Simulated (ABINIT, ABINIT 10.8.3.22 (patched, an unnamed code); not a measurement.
# How the form of the self-energy moves the gap of BN (P6_3mc)

Wanted: the gap of BN (P6_3mc) under several approximations, with cost.

Calculated with ABINIT 10.8.3.22 (patched build); PBEsol and many-body steps on it, plane waves.

The database entry behind the starting cell has ideal inner coordinates that were not refined, so it need not match the best structure at ambient conditions.

### 1. Starting point

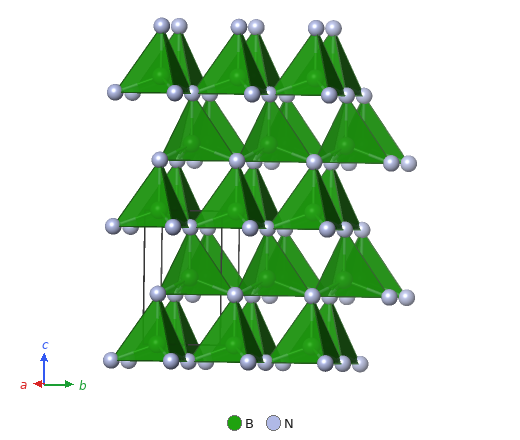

Start, viewed slightly off an axis; boron green, nitrogen light blue. 2×3×2 cells are drawn. Some periodic images of atoms are drawn too.

The cell and positions come from the Crystallography Open Database and are kept as given unless a step says otherwise. This is not the form that BN usually takes at ambient conditions.

### 2. Empty states on the mesh, 3×3×2 mesh, 49 bands

This step: ABINIT 10.8.3.22 (patched build); DFT, PBEsol, plane waves, norm-conserving pseudopotentials.

The sums over transitions need many empty states on a uniform mesh; this step solves for them.

run.abi

```
acell 3*1.0 Angstrom
rprim 
  2.536000000002 -0.000000000000 0.000000000000
  -1.268000000000 2.196240423999 0.000000000000
  0.000000000000 0.000000000000 4.199000000000
ntypat 2
znucl 5 7
natom 4
typat 1 1 2 2
xred 
  0.666666666667 0.333333333333 0.000000000000
  0.333333333333 0.666666666667 0.500000000000
  0.666666666667 0.333333333333 0.375000000000
  0.333333333333 0.666666666667 0.875000000000
pp_dirpath "pseudos"
pseudos "B.upf, N.upf"
ecut 36
ngkpt 3 3 2
nshiftk 1
shiftk 0 0 0
kptopt 1
chksymbreak 0
iscf -2
irdden 1
istwfk *1
nband 49
nbdbuf 4
tolwfr 1e-09
nstep 60
prtvol 0
indata_prefix "in"
outdata_prefix "out"
tmpdata_prefix "tmp"
```

Command:

```console
$ abinit run.abi > log
```

Numbers of over 12 decimals in the logs are rounded to 6 here.

The log of the run:

```text
.Version 10.8.3.22 of ABINIT. v10.8.2 released Aug 2026.

 Symmetries : space group P6_3 m c (#186); Bravais hP (primitive hexag.)
[... echo of the input left out ...]
== DATASET  1 ==================================================================
-   mpi_nproc: 1, omp_nthreads: -1 (-1 if OMP is not activated)

--- !DatasetInfo
iteration_state: {dtset: 1, }
dimensions: {natom: 4, nkpt: 6, mband: 49, nsppol: 1, nspinor: 1, nspden: 1, mpw: 1677, }
cutoff_energies: {ecut:  36.0, pawecutdg:  -1.0, }
[...]
2.03670    2.03670    2.18134    2.33836    2.37426    2.37426    2.47227    2.48568
   2.48568    2.64172    2.87426    2.87426    2.87988    3.03429    3.03452    3.08974
   3.09382
 prteigrs : prtvol=0 or 1, do not print more k-points.

== END DATASET(S) ==============================================================
================================================================================

 -outvars: echo values of variables after computation  --------
            nband          49
             nkpt           6
          spgroup         186
 [... the other variables as echoed above ...]

 Calculation completed.
```

The job ended after 9.1 s (1 MPI rank of Arm Neoverse V1, shared host; peak memory 0.06 GiB).

This step gave:

```
gap                                                           : 5.041 eV
k of the valence top                                          : 0, 0, 0
k of the conduction bottom                                    : 0.3333, 0.3333, 0
least direct gap                                              : 8.446 eV
k points computed                                             : 6
lowest point of the top converged band, above the valence top : 63.4194 eV
```

On this mesh the gap is 5.041 eV.

The density comes from a self-consistent run that is not shown.

### 3. Screening, 3×3×2 mesh, 23 bands, screening to 114.3 eV

The RPA dielectric matrix is built and inverted for each q.

This step: RPA screening on PBEsol, plane waves, norm-conserving pseudopotentials.

Changes to run.abi since step 2:

```diff
@@ -22,10 +22,11 @@
 chksymbreak 0
-iscf -2
-irdden 1
 istwfk *1
-nband 49
-nbdbuf 4
-tolwfr 1e-09
-nstep 60
-prtvol 0
+occopt 1
+irdwfk 1
+optdriver 3
+nband 23
+ecuteps 4.2
+inclvkb 2
+awtr 1
+symchi 1
 indata_prefix "in"
```

Command:

```console
$ abinit run.abi > log
```

The log of the run:

```text
.Version 10.8.3.22 of ABINIT. v10.8.2 released Aug 2026.

 Symmetries : space group P6_3 m c (#186); Bravais hP (primitive hexag.)
[... echo of the input left out ...]
== DATASET  1 ==================================================================
-   mpi_nproc: 1, omp_nthreads: -1 (-1 if OMP is not activated)

--- !DatasetInfo
iteration_state: {dtset: 1, }
dimensions: {natom: 4, nkpt: 6, mband: 23, nsppol: 1, nspinor: 1, nspden: 1, mpw: 1677, }
cutoff_energies: {ecut:  36.0, pawecutdg:  -1.0, }
electrons: {nelect:   1.60000000E+01, charge:   0.00000000E+00, occopt:   1.00000000E+00, tsmear:   1.00000000E-02, }

 SCREENING: Calculation of the susceptibility and dielectric matrices

 Based on a program developped by R.W. Godby, V. Olevano, G. Onida, and L. Reining.
 Incorporated in ABINIT by V. Olevano, G.-M. Rignanese, and M. Torrent.
.Using double precision arithmetic ; gwpc =  8

[... cell and pseudopotentials left out ...]
--------------------------------------------------------------------------------

 ==== K-mesh for the wavefunctions ====
 Number of points in the irreducible wedge :     6
[... list of points left out ...]
 Together with 12 symmetry operations and time-reversal symmetry
 yields    18 points in the full Brillouin Zone.

 ==== Q-mesh for the screening function ====
 Number of points in the irreducible wedge :     6
[... list of points left out ...]
 Together with 12 symmetry operations and time-reversal symmetry
 yields    18 points in the full Brillouin Zone.

 setmesh: FFT mesh size selected  =    15x   15x   30
          total number of points  =         6750

 vcoul_init : cutoff-mode = AUXILIARY_FUNCTION
 q-points for optical limit:   1
     1)      0.000010    0.000020    0.000030

- screening: taking advantage of time-reversal symmetry
- Maximum band index for partially occupied states nbvw = 8
- Remaining bands to be divided among processors   nbcw = 15
- Number of bands treated by each node ~15

 Number of electrons calculated from density =   16.0000; Expected =   16.0000
 average of density, n =  0.101379
 r_s =    1.3304
 omega_plasma =   30.7135 [eV]

 calculating chi0 at frequencies [eV] :
  1    0.000000E+00    0.000000E+00
  2    0.000000E+00    3.071353E+01

--------------------------------------------------------------------------------
  q-point number  1        q = ( 0.000000, 0.000000, 0.000000) [r.l.u.]
--------------------------------------------------------------------------------
[... chi0 elements left out ...]
 For q-point:  0.000010 0.000020 0.000030
  dielectric constant =   5.1957
  dielectric constant without local fields =   5.4719

  Average fulfillment of the sum rule on Im[epsilon] for q-point    1 :     36.85  [%]
[... wings left out ...]
  q-point number  2        q = ( 0.333333, 0.000000, 0.000000) [r.l.u.]
--------------------------------------------------------------------------------
[... chi0 elements left out ...]
  Average fulfillment of the sum rule on Im[epsilon] for q-point    2 :     49.72  [%]

 [... 4 further q-points ...]
```

Elapsed: 2.5 s, on 1 MPI rank; peak memory 0.08 GiB.

This step gave:

```yaml
eps_infinity_with_local_fields_on_this_mesh_along_the_program_s_q_direction: 5.196
the_same_without_local_fields: 5.472
plasma_frequency: 30.71 eV
plane_waves_in_the_screening_matrix: 67
```

Local fields lower ε∞ by 5 %. On a Γ-centred mesh this coarse the value itself is usually too large, while a short band sum pulls it down.

### 4. G0W0, Godby-Needs plasmon pole

The self-energy is evaluated for the states that the input lists, and the levels follow from it, in one-shot runs by the linearised quasiparticle equation.

This step: G0W0 on PBEsol, plane waves, norm-conserving pseudopotentials.

Changes to run.abi since step 3:

```diff
@@ -25,8 +25,17 @@
 irdwfk 1
-optdriver 3
+optdriver 4
 nband 23
+gwcalctyp 0
+ecutsigx 36
+symsigma 1
+nkptgw 2
+kptgw 
+  0.0000000000 0.0000000000 0.0000000000
+  0.3333333333 0.3333333333 0.0000000000
+bdgw 
+  7 10
+  7 11
 ecuteps 4.2
-inclvkb 2
-awtr 1
-symchi 1
+irdscr 1
+ppmodel 1
 indata_prefix "in"
```

Command:

```console
$ abinit run.abi > log
```

The log of the run:

```text
.Version 10.8.3.22 of ABINIT. v10.8.2 released Aug 2026.

 Symmetries : space group P6_3 m c (#186); Bravais hP (primitive hexag.)
[... echo of the input left out ...]
== DATASET  1 ==================================================================
-   mpi_nproc: 1, omp_nthreads: -1 (-1 if OMP is not activated)

--- !DatasetInfo
iteration_state: {dtset: 1, }
dimensions: {natom: 4, nkpt: 6, mband: 23, nsppol: 1, nspinor: 1, nspden: 1, mpw: 1677, }
cutoff_energies: {ecut:  36.0, pawecutdg:  -1.0, }
electrons: {nelect:   1.60000000E+01, charge:   0.00000000E+00, occopt:   1.00000000E+00, tsmear:   1.00000000E-02, }

 SIGMA: Calculation of the GW corrections

 Based on a program developped by R.W. Godby, V. Olevano, G. Onida, and L. Reining.
 Incorporated in ABINIT by V. Olevano, G.-M. Rignanese, and M. Torrent.
.Using double precision arithmetic ; gwpc =  8

[... cell and pseudopotentials left out ...]
--------------------------------------------------------------------------------

 ==== K-mesh for the wavefunctions ====
 Number of points in the irreducible wedge :     6
[... list of points left out ...]
 Together with 12 symmetry operations and time-reversal symmetry
 yields    18 points in the full Brillouin Zone.

 ==== Q-mesh for screening function ====
 Number of points in the irreducible wedge :     6
[... list of points left out ...]
 Together with 12 symmetry operations and time-reversal symmetry
 yields    18 points in the full Brillouin Zone.

 vcoul_init : cutoff-mode = AUXILIARY_FUNCTION
 q-points for optical limit:   1
     1)      0.000010    0.000020    0.000030
 setmesh: FFT mesh size selected  =    27x   27x   48
          total number of points  =        34992

 Number of electrons calculated from density =   16.0000; Expected =   16.0000
 average of density, n =  0.101379
 r_s =    1.3304
 omega_plasma =   30.7135 [eV]

 === KS Band Gaps ===
  >>>> For spin  1
   Minimum direct gap =   8.4459 [eV], located at k-point      :   0.0000  0.0000  0.0000
   Fundamental gap    =   5.0411 [eV], Top of valence bands at :   0.0000  0.0000  0.0000
                                       Bottom of conduction at :   0.3333  0.3333  0.0000
 SIGMA fundamental parameters:
 PLASMON POLE MODEL  1
 number of plane-waves for SigmaX                 1677
 number of plane-waves for SigmaC and W             67
 number of plane-waves for wavefunctions          1677
 number of bands                                    23
 number of independent spin polarizations            1
 number of spinorial components                      1
 number of k-points in IBZ                           6
 number of q-points in IBZ                           6
 number of symmetry operations                      12
 number of k-points in BZ                           18
 number of q-points in BZ                           18
 number of frequencies for dSigma/dE                 9
 frequency step for dSigma/dE [eV]                0.25
 number of omega for Sigma on real axis              0
 max omega for Sigma on real axis  [eV]           0.00
 zcut for avoiding poles [eV]                     0.10

 EPSILON^-1 parameters (SCR file):
 dimension of the eps^-1 matrix on file             67
 dimension of the eps^-1 matrix used                67
 number of plane-waves for wavefunctions          1677
 number of bands                                    23
 number of q-points in IBZ                           6
 number of frequencies                               2
 number of real frequencies                          1
 number of imag frequencies                          1

 matrix elements of self-energy operator (all in [eV])

 Perturbative Calculation

--- !SelfEnergy_ee
iteration_state: {dtset: 1, }
kpoint     : [   0.000,    0.000,    0.000, ]
spin       : 1
KS_gap     :    8.446
QP_gap     :   10.570
Delta_QP_KS:    2.124
data: !SigmaeeData |
     Band     E0 <VxcDFT>   SigX SigC(E0)      Z dSigC/dE  Sig(E)    E-E0       E
        7   8.522 -18.525 -22.211   4.009   0.835  -0.197 -18.256   0.269   8.792
        8   8.522 -18.525 -22.211   4.009   0.835  -0.197 -18.256   0.269   8.792
        9  16.968 -13.576  -6.745  -4.027   0.854  -0.171 -11.182   2.393  19.361
       10  16.968 -13.576  -6.745  -4.027   0.854  -0.171 -11.182   2.393  19.361

--- !SelfEnergy_ee
iteration_state: {dtset: 1, }
kpoint     : [   0.333,    0.333,    0.000, ]
spin       : 1
KS_gap     :   10.530
QP_gap     :   12.775
Delta_QP_KS:    2.245
data: !SigmaeeData |
     Band     E0 <VxcDFT>   SigX SigC(E0)      Z dSigC/dE  Sig(E)    E-E0       E
        7   3.033 -16.107 -21.018   4.428   0.823  -0.215 -16.505  -0.397   2.636
        8   3.033 -16.108 -21.018   4.428   0.823  -0.215 -16.505  -0.397   2.636
        9  13.563 -12.056  -6.379  -3.544   0.866  -0.155 -10.208   1.848  15.411
       10  22.069 -15.753  -7.525  -4.823   0.826  -0.210 -12.939   2.814  24.883
       11  22.069 -15.753  -7.525  -4.823   0.826  -0.210 -12.939   2.814  24.883

== END DATASET(S) ==============================================================
================================================================================

 -outvars: echo values of variables after computation  --------
           etotal      0.0000000000E+00
            nband          23
             nkpt           6
          spgroup         186
 [... the other variables as echoed above ...]

 Calculation completed.
```

Elapsed: 2.3 s, on 1 MPI rank; peak memory 0.09 GiB.

This step gave:

```yaml
g0w0_gap_on_the_points_computed: 6.619 eV
starting_gap_on_the_mesh: 5.041 eV
k_of_the_valence_top: 0, 0, 0
k_of_the_conduction_bottom: 0.3333, 0.3333, 0
z_at_the_valence_top: 0.835
z_at_the_conduction_bottom: 0.866
least_direct_g0w0_gap_on_the_computed_points: 10.57 eV
```

The gap on the mesh goes from 5.04 eV to 6.62 eV, a correction of +1.58 eV.

### 5. G0W0, Hybertsen-Louie plasmon pole

Changes to run.abi since step 4:

```diff
@@ -39,3 +39,3 @@
 irdscr 1
-ppmodel 1
+ppmodel 2
 indata_prefix "in"
```

Command:

```console
$ abinit run.abi > log
```

The log of the run:

```text
.Version 10.8.3.22 of ABINIT. v10.8.2 released Aug 2026.

 Symmetries : space group P6_3 m c (#186); Bravais hP (primitive hexag.)
[... echo of the input left out ...]
== DATASET  1 ==================================================================
-   mpi_nproc: 1, omp_nthreads: -1 (-1 if OMP is not activated)

--- !DatasetInfo
iteration_state: {dtset: 1, }
dimensions: {natom: 4, nkpt: 6, mband: 23, nsppol: 1, nspinor: 1, nspden: 1, mpw: 1677, }
cutoff_energies: {ecut:  36.0, pawecutdg:  -1.0, }
electrons: {nelect:   1.60000000E+01, charge:   0.00000000E+00, occopt:   1.00000000E+00, tsmear:   1.00000000E-02, }

 SIGMA: Calculation of the GW corrections

 Based on a program developped by R.W. Godby, V. Olevano, G. Onida, and L. Reining.
 Incorporated in ABINIT by V. Olevano, G.-M. Rignanese, and M. Torrent.
.Using double precision arithmetic ; gwpc =  8

[... cell and pseudopotentials left out ...]
--------------------------------------------------------------------------------

 ==== K-mesh for the wavefunctions ====
 Number of points in the irreducible wedge :     6
[... list of points left out ...]
 Together with 12 symmetry operations and time-reversal symmetry
 yields    18 points in the full Brillouin Zone.

 ==== Q-mesh for screening function ====
 Number of points in the irreducible wedge :     6
[... list of points left out ...]
 Together with 12 symmetry operations and time-reversal symmetry
 yields    18 points in the full Brillouin Zone.

 vcoul_init : cutoff-mode = AUXILIARY_FUNCTION
 q-points for optical limit:   1
     1)      0.000010    0.000020    0.000030
 setmesh: FFT mesh size selected  =    27x   27x   48
          total number of points  =        34992

 Number of electrons calculated from density =   16.0000; Expected =   16.0000
[...]
number of omega for Sigma on real axis              0
 max omega for Sigma on real axis  [eV]           0.00
 zcut for avoiding poles [eV]                     0.10

 EPSILON^-1 parameters (SCR file):
 dimension of the eps^-1 matrix on file             67
 dimension of the eps^-1 matrix used                67
 number of plane-waves for wavefunctions          1677
 number of bands                                    23
 number of q-points in IBZ                           6
 number of frequencies                               2
 number of real frequencies                          1
 number of imag frequencies                          1

 matrix elements of self-energy operator (all in [eV])

 Perturbative Calculation

--- !SelfEnergy_ee
iteration_state: {dtset: 1, }
kpoint     : [   0.000,    0.000,    0.000, ]
spin       : 1
KS_gap     :    8.446
QP_gap     :   10.732
Delta_QP_KS:    2.286
data: !SigmaeeData |
     Band     E0 <VxcDFT>   SigX SigC(E0)      Z dSigC/dE  Sig(E)    E-E0       E
        7   8.522 -18.525 -22.211   3.962   0.867  -0.154 -18.286   0.239   8.761
        8   8.522 -18.525 -22.211   3.962   0.867  -0.154 -18.286   0.239   8.761
        9  16.968 -13.576  -6.745  -3.958   0.879  -0.138 -11.051   2.525  19.493
[...]
--- !SelfEnergy_ee
iteration_state: {dtset: 1, }
kpoint     : [   0.333,    0.333,    0.000, ]
spin       : 1
KS_gap     :   10.530
QP_gap     :   12.876
Delta_QP_KS:    2.346
data: !SigmaeeData |
     Band     E0 <VxcDFT>   SigX SigC(E0)      Z dSigC/dE  Sig(E)    E-E0       E
[...]
10  22.069 -15.753  -7.525  -4.611   0.866  -0.155 -12.622   3.130  25.199
       11  22.069 -15.753  -7.525  -4.611   0.866  -0.155 -12.622   3.131  25.200

== END DATASET(S) ==============================================================
================================================================================

 -outvars: echo values of variables after computation  --------
           etotal      0.0000000000E+00
            nband          23
             nkpt           6
          spgroup         186
 [... the other variables as echoed above ...]

 Calculation completed.
```

Elapsed: 2.3 s, on 1 MPI rank; peak memory 0.09 GiB.

This step gave:

| Property | Result |
| --- | --- |
| G0W0 gap on the points computed | 6.651 eV |
| starting gap on the mesh | 5.041 eV |
| k of the valence top | 0, 0, 0 |
| k of the conduction bottom | 0.3333, 0.3333, 0 |
| Z at the valence top | 0.867 |
| Z at the conduction bottom | 0.887 |
| least direct G0W0 gap on the computed points | 10.73 eV |

Against G0W0 in ABINIT (3×3×2 mesh, 23 bands, screening to 114.3 eV, Godby-Needs plasmon pole), the gap moves by +0.032 eV.

### 6. G0W0, Engel-Farid plasmon pole

Changes to run.abi since step 5:

```diff
@@ -39,3 +39,3 @@
 irdscr 1
-ppmodel 2
+ppmodel 4
 indata_prefix "in"
```

Command:

```console
$ abinit run.abi > log
```

The log of the run:

```text
.Version 10.8.3.22 of ABINIT. v10.8.2 released Aug 2026.

 Symmetries : space group P6_3 m c (#186); Bravais hP (primitive hexag.)
[... echo of the input left out ...]
== DATASET  1 ==================================================================
-   mpi_nproc: 1, omp_nthreads: -1 (-1 if OMP is not activated)

--- !DatasetInfo
iteration_state: {dtset: 1, }
dimensions: {natom: 4, nkpt: 6, mband: 23, nsppol: 1, nspinor: 1, nspden: 1, mpw: 1677, }
cutoff_energies: {ecut:  36.0, pawecutdg:  -1.0, }
[...]
Band     E0 <VxcDFT>   SigX SigC(E0)      Z dSigC/dE  Sig(E)    E-E0       E
[...]
10  22.069 -15.753  -7.525  -4.692   0.849  -0.177 -12.750   3.003  25.072
       11  22.069 -15.753  -7.525  -4.692   0.849  -0.177 -12.750   3.003  25.072

== END DATASET(S) ==============================================================
================================================================================

 -outvars: echo values of variables after computation  --------
           etotal      0.0000000000E+00
            nband          23
             nkpt           6
          spgroup         186
 [... the other variables as echoed above ...]

 Calculation completed.
```

It took 2.1 s on 1 MPI rank; peak memory 0.09 GiB.

This step gave:

- G0W0 gap on the points computed: 6.597 eV
- starting gap on the mesh: 5.041 eV
- k of the valence top: 0, 0, 0
- k of the conduction bottom: 0.3333, 0.3333, 0
- least direct G0W0 gap on the computed points: 10.61 eV

Against G0W0 in ABINIT (3×3×2 mesh, 23 bands, screening to 114.3 eV, Godby-Needs plasmon pole), the gap moves by −0.022 eV.

(Continued in part 2 of 2.)

[Paths, hosts, dates, memory and timing lines, banners, echoed tables and standing remarks are left out of the program output.]

[Logs are printed without paths, hosts, clocks, repeated set-up lines and the standing remarks that a program may print on its own settings, such as how far it seeks lower states.]

[Runs of the session that timed out or met a known fault of the program may be left out.]

[Hosts, paths, dates, database ids (printed as entryN), source tags and the programs' standing remarks are cut or masked in the printed files.]

[G0W0 gaps are taken among the corrected bands and points alone; a level outside them can change the order at an edge.]

[Where the unnamed code stands beside ABINIT at settings called matched, ABINIT's density can come from a denser mesh and the files from another edition; pairs whose starting gaps differed by over 0.03 eV were left out, so agreement reads better than it is.]
